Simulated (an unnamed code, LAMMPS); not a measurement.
## A vacancy of O at several sites of glassy 63GeO2-37SiO2 (mol %) (105 atoms)

At which site of glassy 63GeO2-37SiO2 (mol %) (105 atoms) does a vacancy of O cost least, and what about the site decides it?

Method: Kohn-Sham DFT, PBE, PAW (set soft_2), plane waves, in the unnamed code.

### 1. The structure

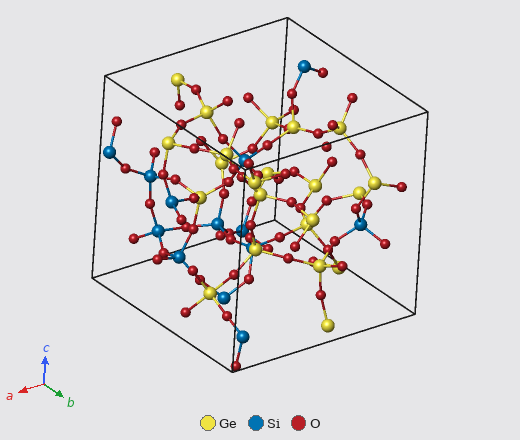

The starting structure, seen from a free direction (germanium yellow, silicon blue, oxygen red). Bonds to atoms that aren't drawn are left out. Some periodic images of atoms are drawn too.

The cell holds 105 atoms: 22 Ge, 13 Si and 70 O. Its edges and angles: a = 11.890 Å, b = 11.890 Å, c = 11.890 Å, α = 90.0°, β = 90.0°, γ = 90.0°. 105 atoms (22 Ge, 13 Si, 70 O) placed at random at 3.15 g/cm³, melted at 4000 K for 10 ps at fixed volume with the Morse and Coulomb pair potential with partial charges (Pedone, Malavasi, Menziani, Cormack and Segre, J. Phys. Chem. B 110, 11780 (2006)). Quenched from 4000 K to 300 K at 25 K/ps and fixed volume, held 10 ps at zero pressure, then minimised at fixed cell.

Limits known from the start: The quench rate of 25 K/ps is orders of magnitude faster than experiment, which tends to freeze in extra defects. The starting topology of bonds comes from the classical model, and needn't be the one that DFT or experiment would give. Only the Γ point is sampled, in a cell whose shortest periodic width is 12 Å.

### 2. Single point at the start

A single point comes first, to see the forces before anything moves.

The input, input.yaml:

```yaml
crystal:
  lattice:
    - [11.88987, 0.0, 0.0]
    - [0.0, 11.88987, 0.0]
    - [0.0, 0.0, 11.88987]
  atoms:
    - { symbol: Ge, position: [0.71468, 0.35353, 0.48032] }
    - { symbol: Ge, position: [0.25098, 0.71189, 0.85715] }
    - { symbol: Ge, position: [0.21826, 0.93356, 0.67868] }
    - { symbol: Ge, position: [0.10689, 0.58996, 0.07007] }
    - { symbol: Ge, position: [0.2066, 0.19419, 0.63109] }
    - { symbol: Ge, position: [0.24558, 0.52322, 0.29262] }
    - { symbol: Ge, position: [0.39926, 0.10257, 0.44334] }
    - { symbol: Ge, position: [0.65266, 0.68105, 0.35857] }
    - { symbol: Ge, position: [0.11113, 0.06733, 0.29203] }
    - { symbol: Ge, position: [0.89901, 0.69008, 0.21685] }
    - { symbol: Ge, position: [0.65543, 0.6937, 0.63568] }
    - { symbol: Ge, position: [0.06374, 0.64645, 0.45148] }
    - { symbol: Ge, position: [0.28898, 0.44211, 0.74737] }
    - { symbol: Ge, position: [0.43043, 0.85432, 0.29408] }
    - { symbol: Ge, position: [0.57884, 0.96784, 0.61654] }
    - { symbol: Ge, position: [0.82883, 0.65596, 0.86695] }
    - { symbol: Ge, position: [0.05801, 0.3339, 0.34112] }
    - { symbol: Ge, position: [0.88816, 0.9338, 0.87553] }
    - { symbol: Ge, position: [0.40194, 0.90101, 0.01318] }
    - { symbol: Ge, position: [0.62195, 0.03638, 0.88787] }
    - { symbol: Ge, position: [0.67388, 0.31312, 0.87109] }
    - { symbol: Ge, position: [0.94042, 0.39132, 0.83124] }
    - { symbol: Si, position: [0.74448, 0.11944, 0.21482] }
    - { symbol: Si, position: [0.98667, 0.04893, 0.64043] }
    - { symbol: Si, position: [0.16974, 0.34273, 0.96652] }
    - { symbol: Si, position: [0.94828, 0.44927, 0.56966] }
    - { symbol: Si, position: [0.7809, 0.08725, 0.48118] }
    - { symbol: Si, position: [0.91706, 0.95501, 0.13047] }
    - { symbol: Si, position: [0.21911, 0.8577, 0.43927] }
    - { symbol: Si, position: [0.8195, 0.36513, 0.22154] }
    - { symbol: Si, position: [0.51548, 0.49143, 0.24019] }
    - { symbol: Si, position: [0.6796, 0.51863, 0.05104] }
    - { symbol: Si, position: [0.28806, 0.13591, 0.09181] }
    - { symbol: Si, position: [0.54772, 0.43997, 0.65558] }
    - { symbol: Si, position: [0.50099, 0.22469, 0.22817] }
    - { symbol: O, position: [0.61224, 0.14724, 0.20948] }
    - { symbol: O, position: [0.31449, 0.02048, 0.02344] }
    - { symbol: O, position: [0.08239, 0.95421, 0.631] }
    - { symbol: O, position: [0.21838, 0.82355, 0.76949] }
    - { symbol: O, position: [0.05321, 0.33011, 0.89629] }
    - { symbol: O, position: [0.96973, 0.40409, 0.6915] }
    - { symbol: O, position: [0.89088, 0.78732, 0.87346] }
    - { symbol: O, position: [0.76999, 0.45779, 0.13807] }
    - { symbol: O, position: [0.81532, 0.43616, 0.54484] }
    - { symbol: O, position: [0.75028, 0.97125, 0.89588] }
    - { symbol: O, position: [0.95367, 0.96455, 0.00091] }
    - { symbol: O, position: [0.63336, 0.18022, 0.90957] }
    - { symbol: O, position: [0.25092, 0.07316, 0.71] }
    - { symbol: O, position: [0.12159, 0.77397, 0.47221] }
    - { symbol: O, position: [0.81805, 0.32014, 0.85481] }
    - { symbol: O, position: [0.42056, 0.8621, 0.15138] }
    - { symbol: O, position: [0.69676, 0.69049, 0.4958] }
    - { symbol: O, position: [0.2824, 0.89569, 0.55403] }
    - { symbol: O, position: [0.27968, 0.16015, 0.50702] }
    - { symbol: O, position: [0.80267, 0.23751, 0.17737] }
    - { symbol: O, position: [0.18744, 0.60676, 0.18928] }
    - { symbol: O, position: [0.13723, 0.45026, 0.04315] }
    - { symbol: O, position: [0.16444, 0.96585, 0.37868] }
    - { symbol: O, position: [0.5873, 0.38726, 0.53665] }
    - { symbol: O, position: [0.06465, 0.19146, 0.34643] }
    - { symbol: O, position: [0.45723, 0.20196, 0.35518] }
    - { symbol: O, position: [0.61858, 0.36812, 0.74866] }
    - { symbol: O, position: [0.58463, 0.55394, 0.33809] }
    - { symbol: O, position: [0.97666, 0.65708, 0.33603] }
    - { symbol: O, position: [0.18316, 0.57106, 0.4145] }
    - { symbol: O, position: [0.00459, 0.01538, 0.21149] }
    - { symbol: O, position: [0.26491, 0.38704, 0.87985] }
    - { symbol: O, position: [0.7451, 0.21517, 0.51376] }
    - { symbol: O, position: [0.90836, 0.82728, 0.17126] }
    - { symbol: O, position: [0.40558, 0.19034, 0.13832] }
    - { symbol: O, position: [0.42019, 0.43189, 0.69106] }
    - { symbol: O, position: [0.77672, 0.09051, 0.34561] }
    - { symbol: O, position: [0.75166, 0.67578, 0.7434] }
    - { symbol: O, position: [0.91025, 0.53327, 0.86286] }
    - { symbol: O, position: [0.73731, 0.61795, 0.97792] }
    - { symbol: O, position: [0.69361, 0.9991, 0.53273] }
    - { symbol: O, position: [0.89909, 0.05747, 0.53939] }
    - { symbol: O, position: [0.47896, 0.04858, 0.55065] }
    [... 21 atom lines left out ...]
    - { symbol: O, position: [0.64659, 0.41777, 0.96727] }
    - { symbol: O, position: [0.75058, 0.36519, 0.34043] }
    - { symbol: O, position: [0.57844, 0.57216, 0.65284] }
    - { symbol: O, position: [0.92785, 0.01262, 0.75915] }
    - { symbol: O, position: [0.59066, 0.02401, 0.7474] }
    - { symbol: O, position: [0.26793, 0.58702, 0.77716] }
kpoints:
  mp_grid: { grid: [1, 1, 1] }
hamiltonian:
  xc: pbe
scf:
  occupations: { method: fixed }
output:
  forces: true
```

Run with:

```
$ dft run input.yaml --threads 4 --pin off --max-ram 8192MiB --backend cpu --events-out ev --progress --plain --runs-dir out
```

Numbers of over 12 decimals in the logs are rounded to 6 here.

The log of the run:

```text
Engine: dft, aarch64-unknown-linux-gnu
Pseudopotentials: kind: paw
Pseudopotential: Ge, paw, valence charge 14, recommended cutoff 420 eV (normal), Ge.paw
Pseudopotential: Si, paw, valence charge 4, recommended cutoff 420 eV (normal), Si.paw
Pseudopotential: O, paw, valence charge 6, recommended cutoff 420 eV (normal), O.paw
Functional definition: PBE
  parameter kappa = 0.804
  parameter beta = 0.066725
  exchange = pbe_x(kappa = kappa, mu = beta*pi^2/3)
  correlation = pbe_c(beta = beta)
Crystal: 105 atoms, lattice volume = 1680.859 Å³
Basis set: ecut = 420 eV, 32795 PW (Γ), exchange–correlation on 160×160×160 points (8 copies of the dense FFT grid, shifted against one another)
Bands: 495, of which v1, the nominal top of the filled ones, is band 390 counted from 1 (389 counted from 0)
Symmetry: 1 space group operations
Space group: P1 (ITA 1), of the structure as read, at distance tolerance 1.2e-4 Å
k-points: 1
Non-local potential: Ge, projectors of the file, l = 0: 2, l = 1: 2, l = 2: 3, l = 3: 1
Non-local potential: Si, projectors of the file, l = 0: 2, l = 1: 2, l = 2: 2
Non-local potential: O, projectors of the file, l = 0: 2, l = 1: 2, l = 2: 1
PAW form: soft (Blöchl's): semilocal exchange-correlation on the pseudo side does not see the compensation charge
PAW one-centre angular grid: Ge, 590 points (default); XC on 64 Gauss nodes
PAW one-centre angular grid: Si, 110 points (default); XC on 64 Gauss nodes
PAW one-centre angular grid: O, 110 points (default); XC on 64 Gauss nodes
Initial density: superposition of atomic densities (neutral atoms: chi_scale 0, normalization atom), corrected by the library's trained network
Initial wavefunctions: pseudopotential atomic-orbital guess
Functional: x = pbe(κ = 0.804, μ = 0.219515), c = pbe(β = 0.066725)
SCF iter   1: F=—  HF=-142499.756679 eV  |F-HF|=—  |Δ(HF+E_count)|=         —  Δρ=2.40e-3  dr2=1.14e-1  ethr=1.77e-3  ⟨swp⟩=4.0  Hψ=1658  notcnv=0  defer=103
preconditioner: auto → Resta (q_TF=auto, 2.401 Å⁻¹)  ε∞=2.6  [insulator: Δε(μ)=2.632 eV  Ē_g=19.995 eV  n_scr=388 (ndim 8)  ℏωp=25.3 eV  f_vac=0.290  ε∞_Penn≈2.6]
SCF iter   2: F=—  HF=-142499.749063 eV  |F-HF|=—  |Δ(HF+E_count)|=   7.62e-3  Δρ=1.20e-3  dr2=2.53e-2  ethr=1.46e-5  ⟨swp⟩=2.0  Hψ=732  notcnv=0  defer=103
SCF iter   3: F=—  HF=-142499.748686 eV  |F-HF|=—  |Δ(HF+E_count)|=   3.76e-4  Δρ=5.69e-4  dr2=6.33e-3  ethr=3.24e-6  ⟨swp⟩=2.0  Hψ=639  notcnv=0  defer=103
SCF iter   4: F=—  HF=-142499.747587 eV  |F-HF|=—  |Δ(HF+E_count)|=   1.10e-3  Δρ=1.61e-4  dr2=5.71e-4  ethr=8.11e-7  ⟨swp⟩=2.0  Hψ=632  notcnv=0  defer=103
SCF iter   5: F=—  HF=-142499.747564 eV  |F-HF|=—  |Δ(HF+E_count)|=   2.26e-5  Δρ=1.07e-4  dr2=1.66e-4  ethr=7.32e-8  ⟨swp⟩=2.0  Hψ=785  notcnv=0  defer=100
SCF iter   6: F=—  HF=-142499.747539 eV  |F-HF|=—  |Δ(HF+E_count)|=   2.50e-5  Δρ=2.63e-5  dr2=1.12e-5  ethr=2.13e-8  ⟨swp⟩=2.0  Hψ=784  notcnv=0  defer=100
SCF iter   7: F=—  HF=-142499.747394 eV  |F-HF|=—  |Δ(HF+E_count)|=   1.45e-4  Δρ=1.29e-5  dr2=2.40e-6  ethr=1.44e-9  ⟨swp⟩=2.0  Hψ=885  notcnv=0  defer=100
SCF iter   8: F=—  HF=-142499.747394 eV  |F-HF|=—  |Δ(HF+E_count)|=   2.42e-7  Δρ=4.79e-6  dr2=3.51e-7  ethr=3.08e-10  ⟨swp⟩=2.0  Hψ=785  notcnv=0  defer=100
SCF iter   9: F=-142499.747394 eV  HF=-142499.747395 eV  |F-HF|=1.21e-8  |Δ(HF+E_count)|=   2.92e-8  Δρ=1.90e-6  dr2=5.31e-8  ethr=1.28e-11  ⟨swp⟩=4.0  Hψ=1487  notcnv=0
SCF 1 converged in 9 iterations: F = -142499.747394 eV  dr2 = 5.31e-8
  greatest PAW one-centre occupation: 0.999 electrons in one spin orbital (limit 2), on the Ge atom at site 12 (counted from 0), in its partial waves of l = 2
SCF converged after 9 iterations
Free energy (F): -142499.747394 eV
Harris-Foulkes:  -142499.747395 eV  (|F-HF|=1.21e-8)
Internal energy: -142499.747394 eV  (E = F + TS)
E sigma→0 (E₀):  -142499.747394 eV
Fermi energy:    1.975720 eV
--- Per-component energies (eV) ---
  E_band       = -7547.395166
  E_kinetic    = 15432.944822
  E_local      = -115036.911234  (includes V_loc(G=0)·N_el)
  E_nonlocal   = 13084.350099
  E_hartree    = 48654.111083
  E_xc         = -7511.161036
  E_vxc        = -8583.545592  (∫ρ·V_xc dr)
  E_paw        = -62394.752740  (= ΣΔE_a)
  E_vpaw       = -9752.629764  (= ΣTr[D̂ρ^β])
  E_aug_tail   = 0.186588  (compensation charges beyond the density's cutoff)
  E_ewald      = -34728.514978
  E_smearing   = -0.000000  (= −TS)
  E_closure    = -0.000000  (closes the sum)
  Σ components = -142499.747394   (vs F -142499.747394, Δ=0.00e0)
--- Forces (eV/Å), atoms counted from 1 ---
  atom   1  Ge     1.70070375    -0.70152817    -0.41370509
  atom   2  Ge     0.27008485    -0.27210361     0.45696125
  atom   3  Ge    -0.74965905     1.49073190    -0.93727022
  atom   4  Ge     0.80334191    -0.85428938     0.57375165
  atom   5  Ge     0.30085695    -1.87229202     0.29356120
  atom   6  Ge    -1.70456323     0.02735629    -0.18086521
  atom   7  Ge     0.28309144    -1.03006866    -0.34570240
  atom   8  Ge    -0.59030521    -0.07885735     0.06226909
  atom   9  Ge     0.53232708    -0.19159145    -0.78871397
  atom  10  Ge     1.09193922     0.58051175     1.15166847
  atom  11  Ge    -0.16076905     0.09877402     0.03364461
  atom  12  Ge     0.06097035    -0.77154097    -1.73839756
  atom  13  Ge    -0.20910414    -0.21374479     1.08436725
  atom  14  Ge    -0.39134902     0.69718964     0.95433738
[...]
atom 104  O     -0.63108895     0.82564749    -0.08434167
  atom 105  O      0.17757442     0.52608031    -0.87706080
  max |Σ_I F_I| component: 5.08e-5 eV/Å
```

It took 17 s on 4 threads of Arm Neoverse V2, shared host; peak memory 2.2 GiB; 66 s of CPU time.

The r.m.s. force at the start is 0.77 eV/Å.

### 3. Relaxation

The atoms are relaxed in the fixed cell, aiming at the force tolerance of the input.

The input, input.yaml:

```yaml
crystal:
  lattice:
    - [11.88987, 0.0, 0.0]
    - [0.0, 11.88987, 0.0]
    - [0.0, 0.0, 11.88987]
  atoms:
    [... the 105 atom lines of step 2 ...]
kpoints:
  mp_grid: { grid: [1, 1, 1] }
hamiltonian:
  xc: pbe
scf:
  occupations: { method: fixed }
output:
  forces: true
relax:
  f_tol: 0.05
  max_steps: 120
```

The log of the run:

```text
[...]
Crystal: 105 atoms, lattice volume = 1680.859 Å³
Basis set: ecut = 420 eV, 32795 PW (Γ), exchange–correlation on 160×160×160 points (8 copies of the dense FFT grid, shifted against one another)
Bands: 495, of which v1, the nominal top of the filled ones, is band 390 counted from 1 (389 counted from 0)
Symmetry: 1 space group operations
[...]
k-points: 1
[...]
SCF iter   1: F=—  HF=-142499.756679 eV  |F-HF|=—  |Δ(HF+E_count)|=         —  Δρ=2.40e-3  dr2=1.14e-1  ethr=1.77e-3  ⟨swp⟩=4.0  Hψ=1658  notcnv=0  defer=103
[...]
SCF iter   5: F=—  HF=-142499.747421 eV  |F-HF|=—  |Δ(HF+E_count)|=   1.83e-5  Δρ=1.07e-4  dr2=1.66e-4  ethr=7.32e-8  ⟨swp⟩=2.0  Hψ=785  notcnv=0  defer=103
SCF iter   6: F=-142499.747391 eV  HF=-142499.747392 eV  |F-HF|=7.32e-7  |Δ(HF+E_count)|=   2.96e-5  Δρ=2.63e-5  dr2=1.13e-5  ethr=8.01e-9  ⟨swp⟩=2.0  Hψ=1493  notcnv=0
SCF 1 converged in 6 iterations: F = -142499.747391 eV  dr2 = 1.13e-5
[...]
relax step   1: F+E_penalty+E_count = -142499.74739095 eV  Δ(F+E_penalty+E_count) = +0.000e0 eV  max|allowed force component| = 2.264e0 eV/Å  Δτ_max = 0.0000 Å  (6 SCF iters, dr2 threshold 6.25e-5 eV, accepted)
[...]
relax step   2: F+E_penalty+E_count = -142502.92487852 eV  Δ(F+E_penalty+E_count) = -3.177e0 eV  max|allowed force component| = 1.642e0 eV/Å  Δτ_max = 0.1447 Å  (6 SCF iters, dr2 threshold 1.00e-4 eV, accepted)
[...]
relax step   3: F+E_penalty+E_count = -142506.14222940 eV  Δ(F+E_penalty+E_count) = -3.217e0 eV  max|allowed force component| = 8.143e-1 eV/Å  Δτ_max = 0.1948 Å  (7 SCF iters, dr2 threshold 1.00e-4 eV, accepted)
relax step   4: F+E_penalty+E_count = -142506.69355804 eV  Δ(F+E_penalty+E_count) = -5.513e-1 eV  max|allowed force component| = 1.868e-1 eV/Å  Δτ_max = 0.2000 Å  (7 SCF iters, dr2 threshold 1.00e-4 eV, accepted)
relax step   5: F+E_penalty+E_count = -142506.90870827 eV  Δ(F+E_penalty+E_count) = -2.152e-1 eV  max|allowed force component| = 1.382e-1 eV/Å  Δτ_max = 0.2000 Å  (10 SCF iters, accepted)
relax step   6: F+E_penalty+E_count = -142507.02183706 eV  Δ(F+E_penalty+E_count) = -1.131e-1 eV  max|allowed force component| = 9.953e-2 eV/Å  Δτ_max = 0.2000 Å  (10 SCF iters, accepted)
relax step   7: F+E_penalty+E_count = -142507.06908524 eV  Δ(F+E_penalty+E_count) = -4.725e-2 eV  max|allowed force component| = 1.283e-1 eV/Å  Δτ_max = 0.2000 Å  (8 SCF iters, dr2 threshold 5.14e-6 eV, accepted)
relax step   8: F+E_penalty+E_count = -142507.10046584 eV  Δ(F+E_penalty+E_count) = -3.138e-2 eV  max|allowed force component| = 1.124e-1 eV/Å  Δτ_max = 0.2000 Å  (7 SCF iters, dr2 threshold 8.54e-6 eV, accepted)
relax step   9: F+E_penalty+E_count = -142507.13662000 eV  Δ(F+E_penalty+E_count) = -3.615e-2 eV  max|allowed force component| = 3.939e-2 eV/Å  Δτ_max = 0.2000 Å  (7 SCF iters, dr2 threshold 9.70e-6 eV, accepted)
relax step  10: F+E_penalty+E_count = -142507.13662127 eV  Δ(F+E_penalty+E_count) = -1.276e-6 eV  max|allowed force component| = 3.936e-2 eV/Å  Δτ_max = 0.0000 Å  (4 SCF iters, accepted)
relax step  11: F+E_penalty+E_count = -142507.14003017 eV  Δ(F+E_penalty+E_count) = -3.409e-3 eV  max|allowed force component| = 1.711e-1 eV/Å  Δτ_max = 0.1281 Å  (9 SCF iters, accepted)
relax step  12: F+E_penalty+E_count = -142507.14881451 eV  Δ(F+E_penalty+E_count) = -8.784e-3 eV  max|allowed force component| = 1.070e-1 eV/Å  Δτ_max = 0.0453 Å  (6 SCF iters, dr2 threshold 2.92e-5 eV, accepted)
relax step  13: F+E_penalty+E_count = -142507.15022033 eV  Δ(F+E_penalty+E_count) = -1.406e-3 eV  max|allowed force component| = 1.295e-2 eV/Å  Δτ_max = 0.0086 Å  (6 SCF iters, dr2 threshold 4.48e-6 eV, accepted)
[...]
relax step  14: F+E_penalty+E_count = -142507.15022039 eV  Δ(F+E_penalty+E_count) = -6.074e-8 eV  max|allowed force component| = 1.304e-2 eV/Å  Δτ_max = 0.0000 Å  (3 SCF iters, accepted)
SCF converged after 3 iterations
Free energy (F): -142507.150220 eV
[...]
Internal energy: -142507.150220 eV  (E = F + TS)
E sigma→0 (E₀):  -142507.150220 eV
Fermi energy:    1.610409 eV
[...]
Σ components = -142507.150220   (vs F -142507.150220, Δ=0.00e0)
--- Forces (eV/Å), atoms counted from 1 ---
  atom   1  Ge     0.00201435    -0.00155884    -0.00246598
  atom   2  Ge    -0.00509140    -0.00680125    -0.00417698
  atom   3  Ge     0.00325383     0.00368971    -0.00477418
  atom   4  Ge    -0.00696350    -0.00097983    -0.00298749
[...]
atom 105  O      0.00022801     0.00235512     0.00090074
  max |Σ_I F_I| component: 1.06e-4 eV/Å
--- Relaxed structure (14 steps of the walk, 14 accepted, 0 SCFs on fresh bases) ---
  F+E_penalty+E_count = -142507.15022039 eV   max|allowed force component| = 1.304e-2 eV/Å
  atoms:
    - { symbol: Ge, position: [0.726226, 0.356444, 0.488477] }
    - { symbol: Ge, position: [0.256878, 0.702759, 0.858192] }
    - { symbol: Ge, position: [0.210649, 0.919596, 0.669805] }
    - { symbol: Ge, position: [0.095770, 0.595884, 0.066559] }
[...]
- { symbol: O, position: [0.295693, 0.580940, 0.772396] }
```

Wall time 3.4 min (4 threads); peak memory 2.2 GiB.

The relaxation converged after 14 steps, 7.40 eV below its start, with a largest force component of 0.013 eV/Å.

(Continued in part 2 of 3.)

[Logs are printed without paths, hosts, clocks, repeated set-up lines and the standing remarks that a program may print on its own settings, such as how far it seeks lower states.]

[Hosts, paths, dates, database ids (printed as entryN), source tags and the programs' standing remarks are cut or masked in the printed files.]
